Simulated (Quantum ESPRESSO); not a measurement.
## CaO (Lime): phonons by linear response

How does CaO (Lime) vibrate, and is this structure a minimum?

Main program and level: Quantum ESPRESSO 7.5; DFT LDA, scalar-relativistic, plane waves, PseudoDojo norm-conserving pseudopotentials.

**1. The starting structure**

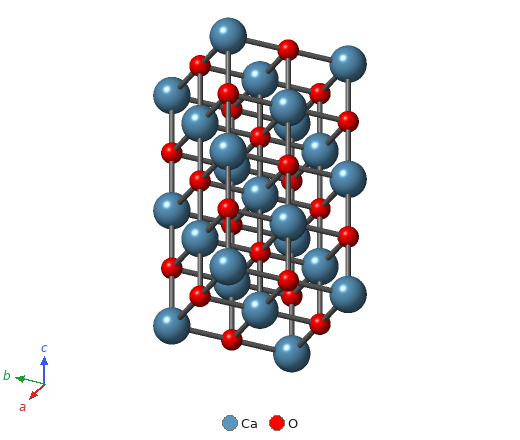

The starting structure, seen from a free direction (calcium blue, oxygen red). 1×1×2 cells are drawn. This picture shows the conventional cell, with its axes. Some periodic images of atoms are drawn too.

Coordinates:

```
CELL_PARAMETERS angstrom
-2.40650 0.00000 2.40650
0.00000 2.40650 2.40650
-2.40650 2.40650 0.00000
ATOMIC_POSITIONS crystal
Ca 0.00000 0.00000 0.00000
O 0.50000 0.50000 0.50000
```

**2. A probe with smearing**

Before anything dear is run, a loose run with smearing shows whether this is a metal and how far the cell is from rest.

The input, probe.in:

```
 &control
    calculation='scf',
    prefix='x',
    outdir='./tmp',
    pseudo_dir='./pseudo',
    tprnfor=.true.,
    tstress=.true.,
    verbosity='high',
 /
 &system
    ibrav=2,
    celldm(1)=9.09525184,
    nat=2,
    ntyp=2,
    ecutwfc=84.0,
    occupations='smearing',
    smearing='gaussian',
    degauss=0.01,
 /
 &electrons
    conv_thr=1.0d-07,
    mixing_beta=0.7,
    electron_maxstep=100,
 /
ATOMIC_SPECIES
 Ca     40.0780  Ca.upf
 O      15.9990  O.upf
ATOMIC_POSITIONS crystal
 Ca     0.000000000   0.000000000   0.000000000
 O      0.500000000   0.500000000   0.500000000
K_POINTS automatic
 6 6 6 0 0 0
```

Run with:

```sh
> OMP_NUM_THREADS=1 mpirun -n 4 pw.x -nk 4 -in probe.in > probe.out
```

Log:

```text
[banners, grids, parts of the stress and lines that vanish by symmetry left out]
Program PWSCF v.7.5
     bravais-lattice index     =            2
     lattice parameter (alat)  =       9.0953  a.u.
[...]
kinetic-energy cutoff     =      84.0000  Ry
     charge density cutoff     =     336.0000  Ry
     scf convergence threshold =      1.0E-07
[...]
Exchange-correlation= SLA  PW   NOGX NOGC
                           (   1   4   0   0   0   0   0)
[...]
48 Sym. Ops., with inversion, found
[...]
(     0          1          0      )
                  (     0          0          1      )
[...]
(  0.0000000  1.0000000  0.0000000 )
                  (  0.0000000  0.0000000  1.0000000 )
[...]
(     1          0         -1      )
                  (     0          0         -1      )
[...]
(  0.0000000 -1.0000000  0.0000000 )
[...]
(     0          1         -1      )
                  (     0          1          0      )
[...]
( -1.0000000  0.0000000  0.0000000 )
                  (  0.0000000  1.0000000  0.0000000 )
[...]
number of k points=    16  Gaussian smearing, width (Ry)=  0.0100
[...]
End of self-consistent calculation
[...]
the Fermi energy is     9.0721 ev
!    total energy              =    -110.66383836 Ry
[...]
convergence has been achieved in   8 iterations
[...]
atom    1 type  1   force =     0.00000000    0.00000000    0.00000000
     atom    2 type  2   force =     0.00000000    0.00000000    0.00000000
[...]
Total force =     0.000000     Total SCF correction =     0.000000
[...]
total   stress  (Ry/bohr**3)                   (kbar)     P=      -76.19
[...]
XML data file, charge density, pseudopotentials, collected wavefunctions

   JOB DONE.
```

It took 2.9 s on 4 MPI ranks of Arm Neoverse V1, shared host.

Numbers from this step:

```
volume per atom   : 13.94 Å³
pressure          : -7.619 GPa
gap on the k-mesh : 3.494 eV
```

A gap of 3.5 eV opens on this mesh, so the crystal is taken as an insulator; the start stands at -7.6 GPa.

**3. Relaxation**

The relaxation runs at a cutoff a fifth above that of the response, since stress converges more slowly with the basis than frequencies do. Forces and stress are brought to rest with tight thresholds.

The input, relax.in:

```
 &control
    calculation='vc-relax',
    prefix='x',
    outdir='./tmp',
    pseudo_dir='./pseudo',
    tprnfor=.true.,
    tstress=.true.,
    forc_conv_thr=2.0d-05,
    etot_conv_thr=1.0d-07,
    nstep=40,
 /
 &system
    ibrav=2,
    celldm(1)=9.09525184,
    nat=2,
    ntyp=2,
    ecutwfc=101,
    occupations='fixed',
    nbnd=10,
 /
 &electrons
    conv_thr=1.0d-11,
    mixing_beta=0.7,
    electron_maxstep=100,
 /
 &ions
 /
 &cell
    press_conv_thr=0.2,
 /
ATOMIC_SPECIES
 Ca     40.0780  Ca.upf
 O      15.9990  O.upf
ATOMIC_POSITIONS crystal
 Ca     0.000000000   0.000000000   0.000000000
 O      0.500000000   0.500000000   0.500000000
K_POINTS automatic
 8 8 8 0 0 0
```

Run with:

```sh
> OMP_NUM_THREADS=1 mpirun -n 4 pw.x -nk 4 -in relax.in > relax.out
```

Log:

```text
[banners, grids, parts of the stress and lines that vanish by symmetry left out]
[banner, memory and clock lines left out]
Program PWSCF v.7.5

[...]
kinetic-energy cutoff     =     101.0000  Ry
     charge density cutoff     =     404.0000  Ry
     scf convergence threshold =      1.0E-11
[...]
energy convergence thresh.=      1.0E-07
     force convergence thresh. =      2.0E-05
     press convergence thresh. =      2.0E-01
     Exchange-correlation= SLA  PW   NOGX NOGC
                           (   1   4   0   0   0   0   0)
[...]
48 Sym. Ops., with inversion, found
[...]
number of k points=    29
[...]
End of self-consistent calculation
[...]
highest occupied, lowest unoccupied level (ev):     7.3371   10.8305
!    total energy              =    -110.66387065 Ry
[...]
convergence has been achieved in  27 iterations
[...]
atom    1 type  1   force =     0.00000000    0.00000000    0.00000000
     atom    2 type  2   force =     0.00000000    0.00000000    0.00000000
     Total force =     0.000000     Total SCF correction =     0.000000
[...]
total   stress  (Ry/bohr**3)                   (kbar)     P=      -76.22
[...]
number of bfgs steps    =   0
[...]
CELL_PARAMETERS (alat=  9.09525184)
[...]
ATOMIC_POSITIONS (crystal)
Ca               0.0000000000        0.0000000000        0.0000000000
O                0.5000000000        0.5000000000        0.5000000000
[...]
New effective cutoffs (rho, wfc):  413.43  103.66
[...]
End of self-consistent calculation
[...]
highest occupied, lowest unoccupied level (ev):     7.7795   11.2536
!    total energy              =    -110.66665257 Ry
[...]
convergence has been achieved in   8 iterations
[...]
atom    1 type  1   force =     0.00000000    0.00000000    0.00000000
     atom    2 type  2   force =     0.00000000    0.00000000   -0.00000000
     Total force =     0.000000     Total SCF correction =     0.000000
[...]
total   stress  (Ry/bohr**3)                   (kbar)     P=      -35.73
[...]
number of bfgs steps    =   1
[...]
CELL_PARAMETERS (alat=  9.09525184)
[...]
ATOMIC_POSITIONS (crystal)
Ca               0.0000000000        0.0000000000        0.0000000000
O                0.5000000000        0.5000000000        0.5000000000
[...]
New effective cutoffs (rho, wfc):  422.70  105.99
[...]
End of self-consistent calculation
[...]
highest occupied, lowest unoccupied level (ev):     8.1711   11.6227
!    total energy              =    -110.66729818 Ry
[...]
convergence has been achieved in  12 iterations
[...]
atom    1 type  1   force =     0.00000000    0.00000000   -0.00000000
     atom    2 type  2   force =    -0.00000000   -0.00000000   -0.00000000
     Total force =     0.000000     Total SCF correction =     0.000000
[...]
total   stress  (Ry/bohr**3)                   (kbar)     P=        4.88
[...]
number of bfgs steps    =   2
[...]
CELL_PARAMETERS (alat=  9.09525184)
[...]
ATOMIC_POSITIONS (crystal)
[...]
New effective cutoffs (rho, wfc):  421.59  105.71
[...]
End of self-consistent calculation
[...]
highest occupied, lowest unoccupied level (ev):     8.1239   11.5785
!    total energy              =    -110.66730903 Ry
[...]
convergence has been achieved in  10 iterations
[...]
atom    1 type  1   force =    -0.00000000   -0.00000000    0.00000000
     atom    2 type  2   force =     0.00000000    0.00000000   -0.00000000
     Total force =     0.000000     Total SCF correction =     0.000000
[...]
total   stress  (Ry/bohr**3)                   (kbar)     P=       -0.25
[...]
number of bfgs steps    =   3
[...]
CELL_PARAMETERS (alat=  9.09525184)
[...]
ATOMIC_POSITIONS (crystal)
[...]
New effective cutoffs (rho, wfc):  421.64  105.72
[...]
End of self-consistent calculation
[...]
highest occupied, lowest unoccupied level (ev):     8.1262   11.5807
!    total energy              =    -110.66730906 Ry
[...]
convergence has been achieved in   5 iterations
[...]
atom    1 type  1   force =     0.00000000    0.00000000   -0.00000000
     atom    2 type  2   force =    -0.00000000   -0.00000000    0.00000000
     Total force =     0.000000     Total SCF correction =     0.000000
[...]
total   stress  (Ry/bohr**3)                   (kbar)     P=       -0.00
[...]
bfgs converged in   5 scf cycles and   4 bfgs steps
[...]
End of BFGS Geometry Optimization
     Final enthalpy           =    -110.6673090560 Ry
     File ./tmp/x.bfgs deleted, as requested
[...]
CELL_PARAMETERS (alat=  9.09525184)
[...]
ATOMIC_POSITIONS (crystal)
Ca               0.0000000000        0.0000000000       -0.0000000000
O                0.5000000000        0.5000000000        0.5000000000
[...]
Final scf calculation at the relaxed structure.
[...]
kinetic-energy cutoff     =     101.0000  Ry
     charge density cutoff     =     404.0000  Ry
     scf convergence threshold =      1.0E-13
[...]
press convergence thresh. =      2.0E-01
     Exchange-correlation= SLA  PW   NOGX NOGC
                           (   1   4   0   0   0   0   0)
[...]
48 Sym. Ops., with inversion, found
[...]
number of k points=    29
[...]
c_bands:  1 eigenvalues not converged
     c_bands:  1 eigenvalues not converged
     c_bands:  1 eigenvalues not converged
     c_bands:  1 eigenvalues not converged
[...]
End of self-consistent calculation
[...]
highest occupied, lowest unoccupied level (ev):     8.1262   11.5807
!    total energy              =    -110.66730707 Ry
[...]
convergence has been achieved in  13 iterations
[...]
atom    1 type  1   force =     0.00000000    0.00000000    0.00000000
     atom    2 type  2   force =     0.00000000   -0.00000000    0.00000000
     Total force =     0.000000     Total SCF correction =     0.000000
[...]
total   stress  (Ry/bohr**3)                   (kbar)     P=       -0.01
[...]
XML data file, charge density, pseudopotentials, collected wavefunctions
```

The job ended after 49 s (4 MPI ranks).

The steps of the relaxation:

```csv
step,energy less that of the first step (eV),largest force (eV/Å),pressure (GPa),volume (Å³)
1,0.0000,0.0000,-7.62,27.87
2,-0.0378,0.0000,-3.57,26.80
3,-0.0466,0.0000,0.49,25.93
4,-0.0468,0.0000,-0.03,26.03
5,-0.0468,0.0000,0.00,26.02
6,-0.0468,0.0000,0.00,26.02
```

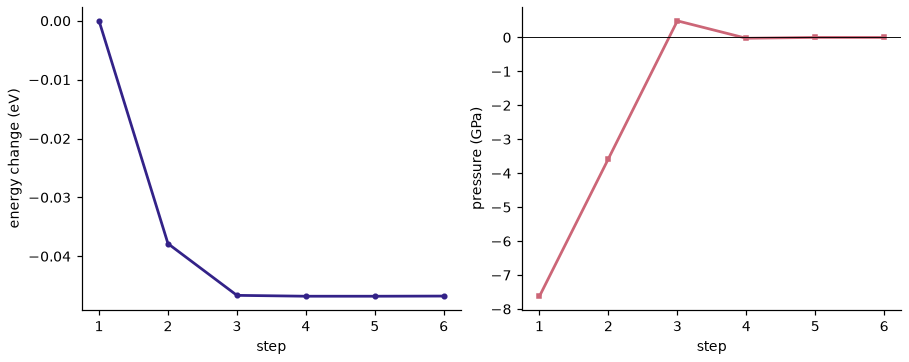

Energy and pressure along the relaxation.

```csv
"conventional cell, symmetrised",before,after,change
a (Å),4.813,4.704,-2.3 %
b (Å),4.813,4.704,-2.3 %
c (Å),4.813,4.704,-2.3 %
volume (Å³/atom),13.94,13.01,-6.6 %
```

The relaxed structure:

```
Ca O
1.0
    -2.35206    0.00000    2.35206
     0.00000    2.35206    2.35206
    -2.35206    2.35206    0.00000
Ca O
1 1
Cartesian
  0.0000 0.0000 0.0000
  -2.3521 2.3521 2.3521
```

The last row of the table of steps is pw.x's closing run on a basis chosen anew for the final cell, so its energy can jump.

Numbers from this step:

* volume per atom: 13.01 Å³
* pressure: -0.001 GPa
* gap on the k-mesh: 3.454 eV

The volume changes by -6.6 % from the cell with which this run began.

**4. Self-consistent run for the response**

The response is built on this ground state, so it is converged far tighter than an energy would need. With a gap, occupations are fixed, which also allows the response to an electric field.

The input, scf.in:

```
 &control
    calculation='scf',
    prefix='x',
    outdir='./tmp',
    pseudo_dir='./pseudo',
    tprnfor=.true.,
    tstress=.true.,
 /
 &system
    ibrav=2,
    celldm(1)=8.88950587,
    nat=2,
    ntyp=2,
    ecutwfc=84.0,
    occupations='fixed',
    nbnd=10,
 /
 &electrons
    conv_thr=1.0d-12,
    mixing_beta=0.7,
    electron_maxstep=100,
 /
ATOMIC_SPECIES
 Ca     40.0780  Ca.upf
 O      15.9990  O.upf
ATOMIC_POSITIONS crystal
 Ca     0.000000000   0.000000000   0.000000000
 O      0.500000000   0.500000000   0.500000000
K_POINTS automatic
 8 8 8 0 0 0
```

Run with:

```sh
> OMP_NUM_THREADS=1 mpirun -n 4 pw.x -nk 4 -in scf.in > scf.out
```

Log:

```text
[banners, grids, parts of the stress and lines that vanish by symmetry left out]
[banner, memory and clock lines left out]
Program PWSCF v.7.5

[...]
kinetic-energy cutoff     =      84.0000  Ry
     charge density cutoff     =     336.0000  Ry
     scf convergence threshold =      1.0E-12
[...]
Exchange-correlation= SLA  PW   NOGX NOGC
                           (   1   4   0   0   0   0   0)
[...]
48 Sym. Ops., with inversion, found
[...]
number of k points=    29
[...]
End of self-consistent calculation
[...]
highest occupied, lowest unoccupied level (ev):     8.1262   11.5807
!    total energy              =    -110.66728575 Ry
[...]
convergence has been achieved in  14 iterations
[...]
atom    1 type  1   force =     0.00000000    0.00000000    0.00000000
     atom    2 type  2   force =     0.00000000    0.00000000    0.00000000
     Total force =     0.000000     Total SCF correction =     0.000000
[...]
total   stress  (Ry/bohr**3)                   (kbar)     P=       -0.28
[...]
XML data file, charge density, pseudopotentials, collected wavefunctions
```

The job ended after 6.7 s (4 MPI ranks; 27 s of CPU time).

Read from the output:

```yaml
pressure: -0.02800 GPa
```

The cell stands at -0.028 GPa, close enough for phonons.

(Continued in part 2 of 3.)

[Host names and launcher messages were left out of these logs when they were recorded.]

[Logs are printed without paths, hosts, clocks, repeated set-up lines and the standing remarks that a program may print on its own settings, such as how far it seeks lower states.]

[Hosts, paths, dates, database ids (printed as entryN), source tags and the programs' standing remarks are cut or masked in the printed files.]
